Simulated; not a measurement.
**BCl+ (doublet): trial inputs and their diagnosis**

2 inputs are run for BCl+ (doublet) as typed; the log has to tell whether the result can be used and what must change.

Program: an electronic-structure code, Gaussian basis. Level of theory: the settings change from run to run. These are calculated values, not measurements.

15 further runs of the same task are left out: 3 that didn't finish, 12 set aside as unsound or not needed.

**1. What is computed**

The geometry is a PBE0/def2-TZVP stationary point (not a proven minimum) of the parent state, kept for this charge and spin.

2 atoms, charge 1, spin multiplicity 2.

Atoms are counted from 1 here; the program's logs count them from 0.

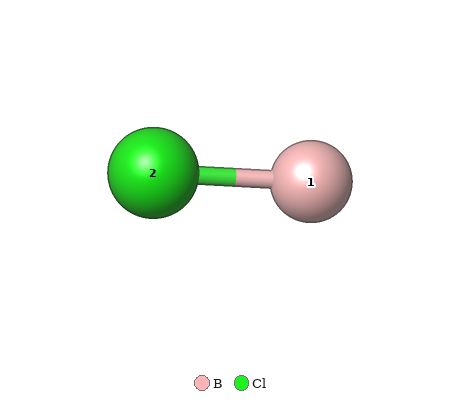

The geometry (boron pink, chlorine green); atoms are numbered from 1 in the order of the file.

**2. Try 1**

Contents of in.yaml:

```yaml
crystal:
  periodic: [false, false, false]
  atoms:
    - {symbol: B, position_ang: [0.000000, 0.000000, 0.000000]}
    - {symbol: Cl, position_ang: [0.000000, 0.000000, 1.696600]}
basis:
  gaussian: {orbitals: "6-31G*"}
total_charge: 1
magnetization: {spin_polarized: false, initial_magnetization: 1}
correlation: {method: qcisd_t, electrons: outside_noble_gas}
scf: {lower_state_search: full}
```

Started as:

```bash
$ dft run in.yaml --threads 1 --pin off --events-out ev --progress --plain --max-ram 2393MiB
```

What it wrote:

```text
Error: YAML parse error: error: line 10 column 23: unknown variant `qcisd_t`, expected one of mp2, rpa, ccsd, ccsd_t, bccd, bccd_t, ccsdt, ccsdt_q, ccsdt_q_b, ccsdtq, fci, sc_nevpt2, fic_nevpt4_sd, fic_mrcisd_q, fic_mrcisd_q_relaxed
  --> <input>:10:23
   |
 8 | total_charge: 1
 9 | magnetization: {spin_polarized: false, initial_magnetization: 1}
10 | correlation: {method: qcisd_t, electrons: outside_noble_gas}
   |                       ^ unknown variant `qcisd_t`, expected one of mp2, rpa, ccsd, ccsd_t, bccd, bccd_t, ccsdt, ccsdt_q, ccsdt_q_b, ccsdtq, fci, sc_nevpt2, fic_nevpt4_sd, fic_mrcisd_q, fic_mrcisd_q_relaxed
11 | scf: {lower_state_search: full}
   |
```

Wall time 0.03 s (1 thread of Arm Neoverse V2, shared host).

**Diagnosis.** The run was refused. The method's name isn't one that the program knows. Fix: name one from the list in the message.

**3. Try 2**

Contents of in.yaml:

```yaml
crystal:
  periodic: [false, false, false]
  atoms:
    - {symbol: B, position_ang: [0.000000, 0.000000, 0.000000]}
    - {symbol: Cl, position_ang: [0.000000, 0.000000, 1.696600]}
basis:
  gaussian: {orbitals: STO-3G}
total_charge: 1
magnetization: {spin_polarized: false, initial_magnetization: 5}
hamiltonian: {pseudopotentials: {relativity: none}}
correlation: {method: ccsdtq, electrons: outside_noble_gas}
```

Same command.

What it wrote, shortened:

```text
Functional definition: HF
  name "HF"
  cite "Fock, Z. Phys. 61, 126 (1930) doi:10.1007/BF01340294"
  parent pbe
[...]
220 factors; integrals over basis functions are off by at most 3.4e-8 eV
[...]
mean field -13008.47901697 eV, -478.0527864100 hartree, gradient 8.3e-7 eV, S^2 8.750000; 5 other end points of the search recorded, 0 dependent functions left out
[...]
determinant -13008.47901697 eV, -478.0527864100 hartree, with singles and doubles -13008.62257473 eV, -478.0580620601 hartree
determinant -13006.85944376 eV, -477.9932681921 hartree, with singles and doubles -13006.95254328 eV, -477.9966895364 hartree
6 core orbitals not correlated: weight in the atoms' cores, before any rotation towards them, 1.000 or more for the frozen orbitals, at most 0.000 for the correlated occupied ones
reference -13008.47901697 eV, -478.0527864100 hartree; 7, 2 occupied and 1, 6 virtual orbitals, 220 factors
second order -0.07705072 eV of doubles, -0.01207906 eV of singles
cycle   1  -0.11511911 eV  change   -2.6e-2 eV  update   1.5e-2
[...]
cycle  10  -0.14371953 eV  change    8.2e-8 eV  update   3.6e-7
Total energy: -13008.62273650 eV, -478.0580680053 hartree
```

Run time: 0.75 s. Hardware: 1 thread of Arm Neoverse V2, shared host.

What is wrong: The run converged, which proves nothing about the input. Far too many unpaired electrons are asked for. Its energy belongs to the state of multiplicity 6, not to the doublet that was meant. Cure: set initial_magnetization to that of the wanted state.

**4. Summary**

| try | level | ended | cause | time |
| --- | --- | --- | --- | --- |
| 1 | 'qcisd_t'/6-31G* | refused | the method's name isn't one that the program knows | 0.03 s |
| 2 | CCSDTQ on ROHF/STO-3G | converged | far too many unpaired electrons are asked for | 0.75 s |

1 refused, 1 converged. The input that converges on a wrong geometry or spin is the dangerous one: no error points at it, so geometry and ⟨S²⟩ have to be checked.
